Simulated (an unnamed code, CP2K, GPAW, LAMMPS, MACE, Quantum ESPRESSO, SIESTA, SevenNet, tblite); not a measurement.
## Running amorphous 57SiO2-30PbO-13Na2O (mol %) (62 atoms) with SIESTA

Wanted: SIESTA inputs and outputs for amorphous 57SiO2-30PbO-13Na2O (mol %) (62 atoms), checked against a plane-wave reference.

Calculated with SIESTA 5.4.2; the method is named at each step.

### 1. The structure

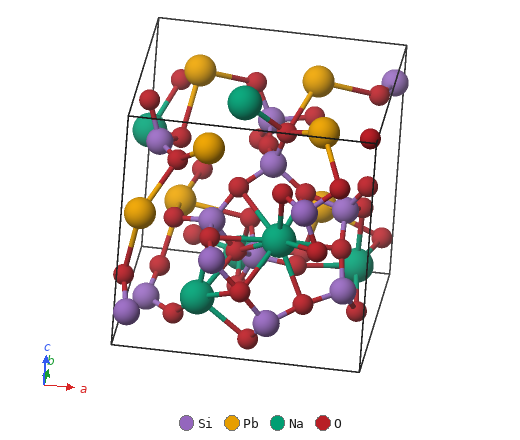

The cell as given, slightly off an axis (silicon purple, lead orange, sodium teal, oxygen red). Bonds to atoms that aren't drawn are left out.

The cell holds 62 atoms: 13 Si, 7 Pb, 6 Na and 36 O. Cell: a = 9.392 Å, b = 9.392 Å, c = 9.392 Å, α = 90.0°, β = 90.0°, γ = 90.0°. 62 atoms (13 Si, 7 Sr, 6 Na, 36 O) placed at random at 3.47 g/cm³, melted at 5000 K for 10 ps at fixed volume with the Morse and Coulomb pair potential with partial charges (Pedone, Malavasi, Menziani, Cormack and Segre, J. Phys. Chem. B 110, 11780 (2006)). Quenched from 5000 K to 300 K at 10 K/ps and fixed volume, held 5 ps, then minimised at fixed cell. Then Sr was replaced by Pb and the cell scaled by 1.008 (the potential has no terms for the new elements, so the cell is a start for a DFT relaxation).

The yardstick, on the same geometry:

| Property | Result |
| --- | --- |
| method | Kohn-Sham DFT, PBE, SSSP efficiency 1.3.0 pseudopotentials, plane waves (Quantum ESPRESSO 7.5); sssp-pbe-1.3.0-efficiency, cutoffs 60/480 Ry, Γ point |
| r.m.s. force component | 0.9171 eV/Å |
| longest force | 3.022 eV/Å |
| pressure | 7.077 GPa |
| gap (highest filled to lowest empty level) | 2.599 eV |
| time | 2.1 min on 4 MPI ranks of Arm Neoverse V2, shared host |
| CPU time | 8.3 min |

### 2. PBE, DZP, shift 0.01 Ry, mesh 500 Ry

Method: Kohn-Sham DFT, PBE, PseudoDojo 0.4.1 norm-conserving pseudopotentials (converted to PSML), numerical atomic orbitals (DZP), diagonalisation.

The .psml files are PseudoDojo norm-conserving potentials that we converted to this format, checked against plane waves on the same files for H, C, O, Si, Ge and Ca alone.

Input file input.fdf:

```
SystemLabel cell
NumberOfAtoms 62
NumberOfSpecies 4
%block ChemicalSpeciesLabel
  1 14 Si
  2 82 Pb
  3 11 Na
  4 8 O
%endblock ChemicalSpeciesLabel
LatticeConstant 1.0 Ang
%block LatticeVectors
  9.39214 0.00000 0.00000
  0.00000 9.39214 0.00000
  0.00000 0.00000 9.39214
%endblock LatticeVectors
PAO.BasisSize DZP
PAO.EnergyShift 0.01 Ry
XC.Functional GGA
XC.Authors PBE
MeshCutoff 500 Ry
%block kgrid_Monkhorst_Pack
  1 0 0 0.0
  0 1 0 0.0
  0 0 1 0.0
%endblock kgrid_Monkhorst_Pack
SolutionMethod diagon
OccupationFunction FD
ElectronicTemperature 580 K
SCF.Mixer.Method Pulay
SCF.Mixer.Weight 0.15
SCF.Mixer.History 8
SCF.Mix Hamiltonian
MaxSCFIterations 300
SCF.DM.Tolerance 1e-04
SCF.H.Tolerance 1.0e-3 eV
WriteForces T
Write.HirshfeldPop T
Write.VoronoiPop T
Write.DM F
Write.H F
XML.Write F
AtomicCoordinatesFormat Fractional
%block AtomicCoordinatesAndAtomicSpecies
  0.09020 0.46597 0.69986 1
  0.05021 0.00803 0.14649 1
  0.49415 0.86440 0.66892 1
  0.85064 0.49310 0.47869 1
  0.88510 0.26725 0.22662 1
  0.08342 0.44399 0.03105 1
  0.72616 0.07363 0.63115 1
  0.49353 0.58354 0.19841 1
  0.96552 0.99132 0.83562 1
  0.54518 0.53265 0.62572 1
  0.60508 0.08613 0.12886 1
  0.37296 0.03411 0.39942 1
  0.33017 0.38186 0.41870 1
  0.72377 0.82641 0.33486 2
  0.68402 0.72085 0.92347 2
  0.06123 0.15391 0.51654 2
  0.20536 0.74904 0.90146 2
  0.16898 0.70177 0.34878 2
  0.31883 0.14261 0.83585 2
  0.75834 0.31863 0.88108 2
  0.89631 0.64823 0.17669 3
  0.01700 0.79917 0.59681 3
  0.31101 0.19858 0.16051 3
  0.42506 0.40520 0.93415 3
  0.41026 0.86075 0.08206 3
  0.61384 0.27675 0.41113 3
  0.34239 0.20778 0.42064 4
  0.42072 0.88836 0.81556 4
  0.73680 0.18818 0.18392 4
  0.18040 0.32477 0.69086 4
  0.03596 0.48200 0.86731 4
  0.66041 0.92079 0.68094 4
  0.10919 0.99367 0.74500 4
  0.85730 0.36223 0.36524 4
  0.42132 0.44690 0.54712 4
  0.43007 0.43560 0.27511 4
  0.96910 0.87742 0.20740 4
  0.16094 0.61370 0.66135 4
  0.52703 0.17846 0.01192 4
  0.44164 0.96368 0.53823 4
  0.20570 0.98160 0.08427 4
  0.65448 0.93494 0.08137 4
  0.42793 0.61805 0.04487 4
  0.20675 0.33353 0.01953 4
  0.93787 0.43718 0.61658 4
  0.68484 0.51326 0.52278 4
  0.96923 0.06027 0.99142 4
  0.22291 0.96514 0.38055 4
  0.01433 0.15288 0.24318 4
  0.92118 0.82884 0.84542 4
  0.93607 0.37223 0.09900 4
  0.17375 0.42634 0.39468 4
  0.90653 0.64359 0.43166 4
  0.85870 0.09666 0.74333 4
  0.50509 0.70073 0.62976 4
  0.11604 0.58880 0.10708 4
[... 2 atom lines left out ...]
  0.66342 0.57849 0.17790 4
  0.62107 0.19983 0.64936 4
  0.59316 0.49774 0.78398 4
  0.49402 0.05068 0.26849 4
%endblock AtomicCoordinatesAndAtomicSpecies
```

On the command line:

```sh
> OMP_NUM_THREADS=1 mpirun -np 2 siesta < input.fdf > output.txt
```

Output:

```text
Version         : 5.4.2
reinit: System Name:
reinit: System Label: cell
initatom: Reading input for the pseudopotentials and atomic orbitals ----------
Species number:   1 Atomic number:   14 Label: Si
Species number:   2 Atomic number:   82 Label: Pb
Species number:   3 Atomic number:   11 Label: Na
Species number:   4 Atomic number:    8 Label: O
Ground state valence configuration (from tables):   3s02  3p02  3d00  4f00
Ground state valence configuration (from tables):   6s02  6p02  6d00  5f00
Ground state valence configuration (from tables):   3s01  3p00  3d00  4f00
Ground state valence configuration (from tables):   2s02  2p04  3d00  4f00
---- Processing specs for species: Si
GGA--PBE XC_GGA_X_PBE--XC_GGA_C_PBE pb
---- Processing specs for species: Pb
GGA--PBE XC_GGA_X_PBE--XC_GGA_C_PBE pb
Semicore shell(s) with 10 electrons included in the valence for Pb
---- Processing specs for species: Na
GGA--PBE XC_GGA_X_PBE--XC_GGA_C_PBE pb
Semicore shell(s) with  8 electrons included in the valence for Na
---- Processing specs for species: O
GGA--PBE XC_GGA_X_PBE--XC_GGA_C_PBE pb
Semicore shell(s): 5d
Fallback to non-perturbative polarization scheme for Pb
Please see the manual if this is not desired in principle
Semicore shell(s): 2s 2p
Fallback to non-perturbative polarization scheme for Na
Please see the manual if this is not desired in principle
Si pseudopotential only contains V_ls up to l=2 -- lmxkb reset.
Pb pseudopotential only contains V_ls up to l=2 -- lmxkb reset.
Na pseudopotential only contains V_ls up to l=1 -- lmxkb reset.
O pseudopotential only contains V_ls up to l=2 -- lmxkb reset.
Using PAO.SplitTailNorm
%block ChemicalSpeciesLabel
    1   14 Si                      # Species index, atomic number, species label
    2   82 Pb                      # Species index, atomic number, species label
    3   11 Na                      # Species index, atomic number, species label
[... lines left out ...]
Total number of electrons:   420.000000
[... lines left out ...]
        0.000000    9.392140    0.000000
        0.000000    0.000000    9.392140
outcell: Cell vector modules (Ang)   :    9.392140    9.392140    9.392140
outcell: Cell angles (23,13,12) (deg):     90.0000     90.0000     90.0000
outcell: Cell volume (Ang**3)        :    828.5022
Gamma-point calculation with interaction between periodic images
Gamma-point calculation with interaction between periodic images
Some features might not work optimally:
Some features might not work optimally:
e.g. DM initialization from atomic data
e.g. DM initialization from atomic data
new_DM -- step:     1
Initializing Density Matrix...
Attempting to read DM from file... Failed...
DM filled with atomic data:
InitMesh: MESH = 128 x 128 x 128 = 2097152
InitMesh: Mesh cutoff (required, used) =   500.000   513.325 Ry
stepf: Fermi-Dirac step function
        iscf     Eharris(eV)        E_KS(eV)     FreeEng(eV)     dDmax    Ef(eV) dHmax(eV)
   scf:    1   -38408.684160   -38532.483658   -38532.483658  1.713554 -5.689988 12.260483
   scf:    2   -38600.055741   -38569.236962   -38569.236962  0.079635 -4.730356  7.328585
   scf:    3   -38594.825462   -38590.435266   -38590.435266  0.132650 -4.499842  1.789374
[...]
scf:   12   -38591.238508   -38591.238507   -38591.238507  0.000135 -4.706384  0.000885
   scf:   13   -38591.238507   -38591.238507   -38591.238507  0.000031 -4.706267  0.000575
SCF Convergence by DM+H criterion
max |DM_out - DM_in|         :     0.0000314905
max |H_out - H_in|      (eV) :     0.0005748989
SCF cycle converged after 13 iterations
Using DM_out to compute the final energy and forces
siesta: E_KS(eV) =           -38591.2385
siesta: E_KS - E_eggbox =    -38591.2385
siesta: Atomic forces (eV/Ang):
     1   -0.080663    0.271689    0.314018
     2   -0.712529    0.929765   -2.417787
     3    1.690893    0.866725   -1.276070
[...]
61    0.312209   -0.938269    2.076327
    62   -0.043043    0.057799    0.143258
----------------------------------------
   Tot    0.008642   -0.007402    0.011058
----------------------------------------
   Max    2.802648
   Res    1.090394    sqrt( Sum f_i^2 / 3N )
----------------------------------------
   Max    2.802648    constrained
Stress tensor Voigt[x,y,z,yz,xz,xy] (kbar):      -80.30      -82.55      -76.55      -15.68      -14.92       19.52
(Free)E + p*V (eV/cell)   -38549.9736
Target enthalpy (eV/cell)   -38591.2385
siesta: Program's energy decomposition (eV):
siesta: Ebs     =     -7256.353698
siesta: Eions   =     49196.386521
siesta: Ena     =      4966.009298
siesta: Ekin    =     22830.925880
siesta: Enl     =     -7604.459547
siesta: DEna    =        38.342603
siesta: DUscf   =        26.116295
siesta: Ex      =     -9027.703514
siesta: Ec      =      -624.083000
siesta: Exc     =     -9651.786515
siesta: Eharris =    -38591.238507
siesta: Etot    =    -38591.238507
siesta: FreeEng =    -38591.238507
siesta: Final energy (eV):
siesta:  Band Struct. =   -7256.353698
siesta:       Kinetic =   22830.925880
siesta:       Hartree =   10527.738461
siesta:         Exch. =   -9027.703514
siesta:         Corr. =    -624.083000
siesta:   Exch.-corr. =   -9651.786515
siesta:  Ion-electron =  -42270.134848
siesta:       Ion-ion =  -20027.981485
siesta:         Total =  -38591.238507
siesta:         Fermi =      -4.706267
siesta: Stress tensor (static) (eV/Ang**3):
siesta:    -0.050120    0.012183   -0.009314
siesta:     0.012183   -0.051524   -0.009784
siesta:    -0.009314   -0.009785   -0.047776
siesta: Cell volume =        828.502213 Ang**3
siesta: Pressure (static):
siesta:                Solid            Molecule  Units
siesta:           0.00054246          0.00069606  Ry/Bohr**3
siesta:           0.04980669          0.06390946  eV/Ang**3
siesta:          79.79910715        102.39423838  kBar
    Orbital volume contribution        =          31.661127 eV
    (Free)E + p_basis*V_orbitals       =      -38559.577380 eV
    (Free)Eharris+ p_basis*V_orbitals  =      -38559.577380 eV
Hirshfeld Atomic Populations:
Atom #   charge [q] valence [e]  Species
     1     0.286200    3.713800  Si
     2     0.314666    3.685334  Si
     3     0.353132    3.646868  Si
[...]
14     0.597607   13.402393  Pb
    15     0.632036   13.367964  Pb
    16     0.576301   13.423699  Pb
[...]
21     0.170709    8.829291  Na
    22     0.208551    8.791449  Na
    23     0.180362    8.819638  Na
[...]
27    -0.192309    6.192309  O
    28    -0.287478    6.287478  O
    29    -0.191915    6.191915  O
[...]
--------------------
 Total    -0.000001
Voronoi Atomic Populations:
Atom #   charge [q] valence [e]  Species
[...]
12     0.473588    3.526412  Si
    13     0.447019    3.552981  Si
[...]
19     0.586614   13.413386  Pb
    20     0.625396   13.374604  Pb
[...]
25     0.207221    8.792779  Na
    26     0.207150    8.792850  Na
[...]
61    -0.347470    6.347470  O
    62    -0.223155    6.223155  O
--------------------
 Total    -0.000002
```

Banners, paths, timers and routine set-up lines are dropped from the logs unmarked, and long logs keep their key lines alone; longer cuts are marked.

Compared with the plane-wave run:

- r.m.s. force component: 1.09 eV/Å
- r.m.s. difference of force components: 202.5 meV/Å
- longest difference of force vectors: 675.7 meV/Å
- force difference over r.m.s. force: 22.08 %
- slope of forces against the reference's: 1.182
- correlation of force components: 0.9945
- gap (highest filled to lowest empty level): 2.496 eV
- gap difference: -0.1032 eV
- pressure: 7.98 GPa
- pressure difference: 0.9026 GPa

Length of the force difference by element (eV/Å):

```
element  atoms  mean  most
     Na      6  0.13  0.17
      O     36  0.40  0.68
     Pb      7  0.15  0.25
     Si     13  0.14  0.24
```

Levels nearest the highest filled one (eV from it): -0.93, -0.88, -0.73, -0.71, -0.63, -0.63, -0.52, -0.47, -0.43, -0.29, -0.18, 0.00, 2.50, 2.89, 3.15, 3.45, 3.55, 3.69, 3.82, 4.06, 4.20, 4.28, 4.38, 4.47.

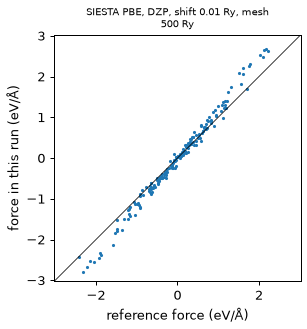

Force components against those of the reference; the line marks equality.

The surroundings of Na24, one of the 6 Na atoms, nearest first, numbered as they follow in the input and with coordinates relative to it.

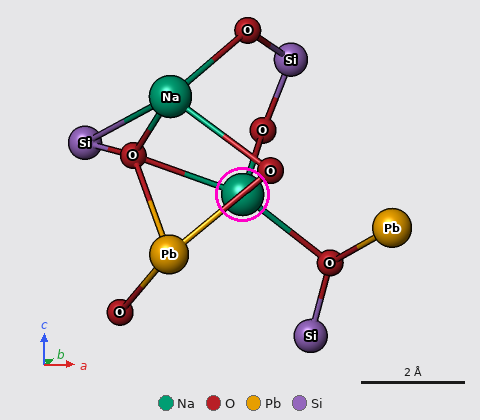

The atoms of the table, within 3.4 Å (arrows a, b, c point along x, y, z); some may hide others; the central atom is ringed.

```
atom      x      y      z  distance (Å)  Hirshfeld charge (e)     Fx     Fy  Fz (eV/Å)
Na24   0.00   0.00   0.00          0.00                  0.20  -0.13   0.91       0.34
 O43   0.03   2.00   1.04          2.25                 -0.34  -0.71   0.32      -2.44
 O61   1.58   0.87  -1.41          2.29                 -0.31   0.31  -0.94       2.08
 O44  -2.05  -0.67   0.80          2.30                 -0.35   2.07  -1.78      -0.56
 O39   0.96  -2.13   0.73          2.45                 -0.30  -1.20   1.62      -1.23
Pb19  -1.00  -2.47  -0.92          2.82                  0.62  -1.25  -0.50      -0.73
 Si8   0.64   1.67   2.48          3.06                  0.24  -0.65   0.16       1.04
Na23  -1.07  -1.94   2.13          3.07                  0.18  -0.07   0.15       0.51
 O36   0.05   0.29   3.20          3.22                 -0.21   0.05  -1.74       0.19
Pb20   3.13  -0.81  -0.50          3.27                  0.67  -0.50  -0.63      -1.20
 O30  -2.30  -0.76  -2.29          3.33                 -0.32   1.29  -2.54      -0.35
Si10   1.13   1.20  -2.90          3.33                  0.39   0.78   0.41      -0.91
 Si6  -3.21   0.36   0.91          3.36                  0.30   0.33  -1.13      -0.77
```

Forces lie 22 % from the reference's.

The difference per atom is largest on O (0.40 eV/Å on average, against 0.15 on Pb).

### 3. PBE, SZ, shift 0.01 Ry, mesh 500 Ry

Method: Kohn-Sham DFT, PBE, PseudoDojo 0.4.1 norm-conserving pseudopotentials (converted to PSML), numerical atomic orbitals (SZ), diagonalisation.

input.fdf, as its differences from that of step 2:

```diff
@@ -15,3 +15,3 @@
 %endblock LatticeVectors
-PAO.BasisSize DZP
+PAO.BasisSize SZ
 PAO.EnergyShift 0.01 Ry
```

On the command line:

```sh
> OMP_NUM_THREADS=1 siesta < input.fdf > output.txt
```

Output:

```text
Version         : 5.4.2
reinit: System Name:
reinit: System Label: cell
initatom: Reading input for the pseudopotentials and atomic orbitals ----------
Species number:   1 Atomic number:   14 Label: Si
Species number:   2 Atomic number:   82 Label: Pb
Species number:   3 Atomic number:   11 Label: Na
Species number:   4 Atomic number:    8 Label: O
Ground state valence configuration (from tables):   3s02  3p02  3d00  4f00
Ground state valence configuration (from tables):   6s02  6p02  6d00  5f00
[... lines left out ...]
        iscf     Eharris(eV)        E_KS(eV)     FreeEng(eV)     dDmax    Ef(eV) dHmax(eV)
[... lines left out ...]
SCF Convergence by DM+H criterion
[... lines left out ...]
SCF cycle converged after 15 iterations
[... lines left out ...]
   Max    6.658066
[... lines left out ...]
   Max    6.658066    constrained
Stress tensor Voigt[x,y,z,yz,xz,xy] (kbar):     -202.47     -214.20     -190.14      -14.91       -6.07       26.93
[... lines left out ...]
siesta: FreeEng =    -38480.109777
[... lines left out ...]
siesta:         Fermi =      -3.386690
[... lines left out ...]
siesta:           0.12624614          0.15560698  eV/Ang**3
siesta:         202.26861676        249.30986350  kBar
    Orbital volume contribution        =          15.211678 eV
    (Free)E + p_basis*V_orbitals       =      -38464.898099 eV
    (Free)Eharris+ p_basis*V_orbitals  =      -38464.898099 eV
Hirshfeld Atomic Populations:
Atom #   charge [q] valence [e]  Species
     1     0.482481    3.517519  Si
     2     0.501920    3.498080  Si
     3     0.541651    3.458349  Si
[...]
14     0.515672   13.484328  Pb
    15     0.557478   13.442522  Pb
    16     0.499654   13.500346  Pb
[...]
21     0.214711    8.785289  Na
    22     0.250756    8.749244  Na
    23     0.214815    8.785185  Na
[...]
27    -0.277807    6.277807  O
    28    -0.330017    6.330017  O
    29    -0.277275    6.277275  O
[...]
--------------------
 Total    -0.000007
Voronoi Atomic Populations:
Atom #   charge [q] valence [e]  Species
[...]
12     0.614397    3.385603  Si
    13     0.586678    3.413322  Si
[...]
19     0.468462   13.531538  Pb
    20     0.500815   13.499185  Pb
[...]
25     0.250529    8.749471  Na
    26     0.234649    8.765351  Na
[...]
61    -0.346399    6.346399  O
    62    -0.296788    6.296788  O
--------------------
 Total    -0.000008
```

Compared with the plane-wave run:

* r.m.s. force component: 2.37 eV/Å
* r.m.s. difference of force components: 1578 meV/Å
* longest difference of force vectors: 4982 meV/Å
* force difference over r.m.s. force: 172 %
* slope of forces against the reference's: 2.358
* correlation of force components: 0.9126
* gap (highest filled to lowest empty level): 2.191 eV
* gap difference: -0.4082 eV
* pressure: 20.23 GPa
* pressure difference: 13.15 GPa

This is a coarse setting, run to see what it loses.

Against the first run (22 %), the force difference from the reference is 172 %, with 289 basis functions against 817: the smaller basis costs accuracy.

### 4. PBE, SZP, shift 0.01 Ry, mesh 500 Ry

Method: Kohn-Sham DFT, PBE, PseudoDojo 0.4.1 norm-conserving pseudopotentials (converted to PSML), numerical atomic orbitals (SZP), diagonalisation.

input.fdf, as its differences from that of step 3:

```diff
@@ -15,3 +15,3 @@
 %endblock LatticeVectors
-PAO.BasisSize SZ
+PAO.BasisSize SZP
 PAO.EnergyShift 0.01 Ry
```

On the command line:

```sh
> OMP_NUM_THREADS=1 mpirun -np 2 siesta < input.fdf > output.txt
```

Output:

```text
Version         : 5.4.2
reinit: System Name:
reinit: System Label: cell
initatom: Reading input for the pseudopotentials and atomic orbitals ----------
Species number:   1 Atomic number:   14 Label: Si
Species number:   2 Atomic number:   82 Label: Pb
Species number:   3 Atomic number:   11 Label: Na
Species number:   4 Atomic number:    8 Label: O
Ground state valence configuration (from tables):   3s02  3p02  3d00  4f00
Ground state valence configuration (from tables):   6s02  6p02  6d00  5f00
[... lines left out ...]
        iscf     Eharris(eV)        E_KS(eV)     FreeEng(eV)     dDmax    Ef(eV) dHmax(eV)
[... lines left out ...]
SCF Convergence by DM+H criterion
[... lines left out ...]
SCF cycle converged after 12 iterations
[... lines left out ...]
   Max    3.550453
[... lines left out ...]
   Max    3.550453    constrained
Stress tensor Voigt[x,y,z,yz,xz,xy] (kbar):     -111.16     -113.67     -107.16      -16.93      -16.02       20.59
[... lines left out ...]
siesta: FreeEng =    -38576.542371
[... lines left out ...]
siesta:         Fermi =      -4.604344
[... lines left out ...]
siesta:           0.06907094          0.08923316  eV/Ang**3
siesta:         110.66385052        142.96727886  kBar
    Orbital volume contribution        =          26.254656 eV
    (Free)E + p_basis*V_orbitals       =      -38550.287715 eV
    (Free)Eharris+ p_basis*V_orbitals  =      -38550.287717 eV
Hirshfeld Atomic Populations:
Atom #   charge [q] valence [e]  Species
     1     0.286836    3.713164  Si
     2     0.316982    3.683018  Si
     3     0.351080    3.648920  Si
[...]
14     0.607243   13.392757  Pb
    15     0.635548   13.364452  Pb
    16     0.588733   13.411267  Pb
[...]
21     0.170852    8.829148  Na
    22     0.213154    8.786846  Na
    23     0.182429    8.817571  Na
[...]
27    -0.196534    6.196534  O
    28    -0.288322    6.288322  O
    29    -0.199084    6.199084  O
[...]
--------------------
 Total    -0.000005
Voronoi Atomic Populations:
Atom #   charge [q] valence [e]  Species
[...]
12     0.517647    3.482353  Si
    13     0.494385    3.505615  Si
[...]
19     0.595797   13.404203  Pb
    20     0.651590   13.348410  Pb
[...]
25     0.217230    8.782770  Na
    26     0.220492    8.779508  Na
[...]
61    -0.356540    6.356540  O
    62    -0.247534    6.247534  O
--------------------
 Total    -0.000006
```

Compared with the plane-wave run:

- r.m.s. force component: 1.351 eV/Å
- r.m.s. difference of force components: 485.7 meV/Å
- longest difference of force vectors: 1566 meV/Å
- force difference over r.m.s. force: 52.96 %
- slope of forces against the reference's: 1.444
- correlation of force components: 0.9806
- gap (highest filled to lowest empty level): 2.45 eV
- gap difference: -0.1487 eV
- pressure: 11.07 GPa
- pressure difference: 3.989 GPa

This is a coarse setting, run to see what it loses.

Against the first run (22 %), the force difference from the reference is 53 %, with 587 basis functions against 817: the smaller basis costs accuracy.

The difference per atom is largest on O (0.99 eV/Å on average, against 0.31 on Si).

[end of part 1 of 2]

[Also dropped from logs without a mark: logging warnings of Python, and SIESTA's first energy breakdown and zero terms.]

[Logs are printed without paths, hosts, clocks, repeated set-up lines and the standing remarks that a program may print on its own settings, such as how far it seeks lower states.]

[Hosts, paths, dates, database ids (printed as entryN), source tags and the programs' standing remarks are cut or masked in the printed files.]
